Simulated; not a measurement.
Single-point calculation, with input and output: Rb2Pd

System: Rb2Pd (I4/mmm, 3 atoms in the cell).
Method: DFT PBEsol, scalar-relativistic, plane waves, PAW, no spin polarisation.

The structure derives from a Materials Project entry. Figures and captions count atoms from 1; the log counts them from 0 in places.

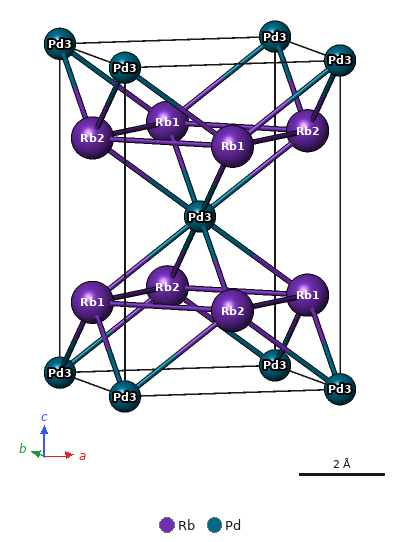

Figure 1. The input geometry (ball-and-stick view of the cell 2 times as large as that of the calculation, set on its symmetry axes, seen slightly off an axis; atoms are numbered from 1 in the order of the input).

Input file:
```yaml
crystal:
  lattice:
    - [0.0, 3.7687036546, 3.9232205044]
    - [3.7687036546, 0.0, 3.9232205044]
    - [3.7687036546, 3.7687036546, 0.0]
  atoms:
    - { symbol: Rb, position: [0.25, 0.25, 0.25] }
    - { symbol: Rb, position: [0.75, 0.75, 0.75] }
    - { symbol: Pd, position: [0.0, 0.0, 0.0] }
basis:
  ecutwfc: 420
kpoints:
  mp_grid: { grid: [8, 8, 8] }
hamiltonian:
  xc: pbesol
  pseudopotentials: { kind: paw }
scf:
  occupations: { method: gaussian, width: 0.05 }
output:
  forces: true
  stress: true
  eigenvalues: true
```

Launched with:
```bash
dft run input.yaml --threads 1 --pin off --max-ram 2048MiB --backend cpu --events-out ev --progress --plain --runs-dir out
```

What the program printed:
```
Engine: dft, aarch64-unknown-linux-gnu
Pseudopotentials: kind: paw
Pseudopotential: Rb, paw, valence charge 9, recommended cutoff 420 eV (normal), Rb.paw
Pseudopotential: Pd, paw, valence charge 18, recommended cutoff 420 eV (normal), Pd.paw
Functional definition: PBEsol
  exchange = pbesol_x
  correlation = pbesol_c
Crystal: 3 atoms, lattice volume = 111.444 Å³
Basis set: ecut = 420 eV, 2141 PW (Γ), exchange–correlation on 80×80×72 points (8 copies of the dense FFT grid, shifted against one another)
Bands: 22, of which v1, the nominal top of the filled ones, is band 18 counted from 1 (17 counted from 0)
Symmetry: 16 space group operations
Space group: I4/mmm (ITA 139), of the structure as read, at distance tolerance 4.8e-5 Å
k-points: 59 of 512
Non-local potential: Rb, projectors of the file, l = 0: 3, l = 1: 2, l = 2: 2
Non-local potential: Pd, projectors of the file, l = 0: 2, l = 1: 2, l = 2: 2, l = 3: 1
PAW form: soft (Blöchl's): semilocal exchange-correlation on the pseudo side does not see the compensation charge
PAW frozen core: Rb, regenerated for the run's functional, and the local potential with it (the file was generated under x = pbe(κ = 0.804, μ = 0.2195149727645171), c = pbe(β = 0.06672455060314922))
PAW frozen core: Pd, regenerated for the run's functional, and the local potential with it (the file was generated under x = pbe(κ = 0.804, μ = 0.2195149727645171), c = pbe(β = 0.06672455060314922))
PAW one-centre angular grid: Rb, 110 points (default); XC on 64 Gauss nodes
PAW one-centre angular grid: Pd, 590 points (default); XC on 64 Gauss nodes
Initial density: superposition of atomic densities (neutral atoms: chi_scale 0, normalization atom), corrected by the library's trained network
Initial wavefunctions: pseudopotential atomic-orbital guess
Functional: x = pbesol(κ = 0.804, μ = 0.12345679012345678), c = pbesol(β = 0.046)
SCF iter   1: F=—  HF=-13339.916009 eV  |F-HF|=—  |Δ(HF+E_count)|=         —  Δρ=3.05e-3  dr2=9.58e-3  ethr=1.77e-3  ⟨swp⟩=6.1  Hψ=6428  notcnv=0
preconditioner: auto → none  [insulator: Δε(μ)=0.767 eV  Ē_g=8.975 eV  σ=0.050 eV  W_gap=1.00  n_scr=14 (ndim 8)  ℏωp=17.2 eV  f_vac=0.107  D(μ)=0.00/eV (n_scr^D=0)  ε∞_Penn≈4.7]
SCF iter   2: F=—  HF=-13339.916751 eV  |F-HF|=—  |Δ(HF+E_count)|=   7.42e-4  Δρ=1.55e-3  dr2=4.12e-3  ethr=2.66e-5  ⟨swp⟩=2.3  Hψ=2780  notcnv=0
SCF iter   3: F=—  HF=-13339.918222 eV  |F-HF|=—  |Δ(HF+E_count)|=   1.47e-3  Δρ=2.44e-3  dr2=9.35e-3  ethr=1.14e-5  ⟨swp⟩=2.0  Hψ=2317  notcnv=0  recentre
SCF iter   4: F=—  HF=-13339.916764 eV  |F-HF|=—  |Δ(HF+E_count)|=   1.46e-3  Δρ=2.94e-4  dr2=7.89e-5  ethr=1.14e-5  ⟨swp⟩=2.0  Hψ=1652  notcnv=0
SCF iter   5: F=—  HF=-13339.916790 eV  |F-HF|=—  |Δ(HF+E_count)|=   2.69e-5  Δρ=5.75e-5  dr2=6.19e-6  ethr=2.19e-7  ⟨swp⟩=2.0  Hψ=2360  notcnv=0
SCF iter   6: F=—  HF=-13339.916790 eV  |F-HF|=—  |Δ(HF+E_count)|=   4.38e-8  Δρ=1.06e-5  dr2=2.09e-7  ethr=1.72e-8  ⟨swp⟩=2.0  Hψ=1646  notcnv=0
SCF iter   7: F=-13339.916790 eV  HF=-13339.916790 eV  |F-HF|=7.32e-9  |Δ(HF+E_count)|=   2.04e-8  Δρ=2.66e-6  dr2=1.30e-8  ethr=2.78e-10  ⟨swp⟩=6.7  Hψ=5844  notcnv=0
SCF 1 converged in 7 iterations: F = -13339.916790 eV  dr2 = 1.30e-8
  greatest PAW one-centre occupation: 0.999 electrons in one spin orbital (limit 2), on the Pd atom at site 2 (counted from 0), in its partial waves of l = 0
SCF converged after 7 iterations
Free energy (F): -13339.916790 eV
Harris-Foulkes:  -13339.916790 eV  (|F-HF|=7.32e-9)
Internal energy: -13339.916790 eV  (E = F + TS)
E sigma→0 (E₀):  -13339.916790 eV
Fermi energy:    6.359717 eV
--- Per-component energies (eV) ---
  E_band       = -496.062372
  E_kinetic    = 907.133022
  E_local      = -4538.864352  (includes V_loc(G=0)·N_el)
  E_nonlocal   = 570.147360
  E_hartree    = 1730.070356
  E_xc         = -426.501248
  E_vxc        = -484.094544  (∫ρ·V_xc dr)
  E_paw        = -8825.783864  (= ΣΔE_a)
  E_vpaw       = -410.517192  (= ΣTr[D̂ρ^β])
  E_aug_tail   = 0.000207  (compensation charges beyond the density's cutoff)
  E_ewald      = -2756.668138
  E_core_change = 0.549866  (= ΣΔE_core)
  E_smearing   = -0.000000  (= −TS)
  E_closure    = 0.000000  (closes the sum)
  Σ components = -13339.916790   (vs F -13339.916790, Δ=0.00e0)
--- Forces (eV/Å), atoms counted from 1 ---
  atom   1  Rb     0.00000000    -0.00000000     0.00000000
  atom   2  Rb     0.00000000    -0.00000000     0.00000000
  atom   3  Pd    -0.00000000     0.00000000    -0.00000000
  max |Σ_I F_I| component: 2.78e-17 eV/Å
--- Stress (GPa, compression-positive) ---
        2.035496       0.000000       0.000000
        0.000000       2.035496       0.000000
        0.000000       0.000000       1.348029
  P = ⅓ Tr σ = 1.8063 GPa (18.063 kbar)
--- Band table (eV; the first three rows and the last of 59) ---
  k-point 0: bands = ["-76.4391", "-42.2422", "-42.2310", "-42.2310", "-21.2884", "-21.1438", "-5.6710", "-5.6710", "-5.5329", "-5.1908", "-5.1213", "-5.1213", "3.7641", "4.8068", "4.8649", "5.0867", "5.0867", "5.1018", "8.1163", "8.2866", "8.2866", "10.2358"]
  k-point 1: bands = ["-76.4391", "-42.2422", "-42.2310", "-42.2310", "-21.2826", "-21.1492", "-5.6553", "-5.6526", "-5.5227", "-5.2108", "-5.1537", "-5.1452", "3.9417", "4.8212", "4.8748", "5.0589", "5.0748", "5.0889", "7.9860", "8.3057", "8.4162", "10.2762"]
  k-point 2: bands = ["-76.4391", "-42.2422", "-42.2310", "-42.2310", "-21.2664", "-21.1645", "-5.6107", "-5.5991", "-5.4935", "-5.2707", "-5.2299", "-5.2118", "4.4116", "4.8554", "4.8962", "5.0093", "5.0492", "5.0662", "7.5687", "8.6301", "8.7699", "10.4039"]
  k-point 58: bands = ["-76.4391", "-42.2423", "-42.2310", "-42.2310", "-21.2505", "-21.1775", "-5.7832", "-5.7350", "-5.7350", "-5.0811", "-5.0811", "-5.0417", "4.7218", "4.7942", "4.9679", "4.9679", "5.0254", "5.9565", "6.7353", "8.4420", "10.1524", "10.1524"]
```

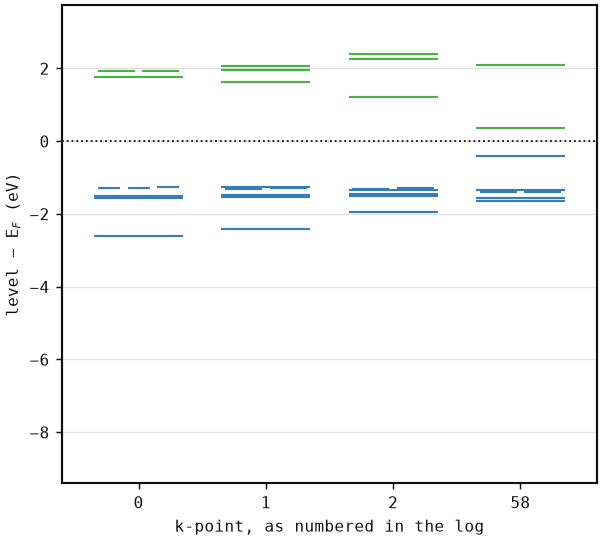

Figure 2. Kohn–Sham levels near the Fermi level (dotted) at the few k-points that the log prints; levels within 0.02 eV of each other stand side by side. Among these points the highest filled and lowest empty levels are 0.78 eV apart; the gap on the full mesh, 0.76 eV, has an edge at a point that isn't printed.

Results in brief:

```tsv
quantity	value
outcome	converged
space group (tolerance 0.01 Å)	I4/mmm (139)
electrons treated	36
free energy	−13339.9168 eV
Fermi energy	6.360 eV
gap on the k-point mesh	0.76 eV
pressure	1.81 GPa
largest force (length of the vector)	under 0.001 eV/Å
hardware	1 thread of Arm Neoverse N1, 98 GiB of memory available, shared host
wall time	14 s
peak memory	0.41 GiB
```
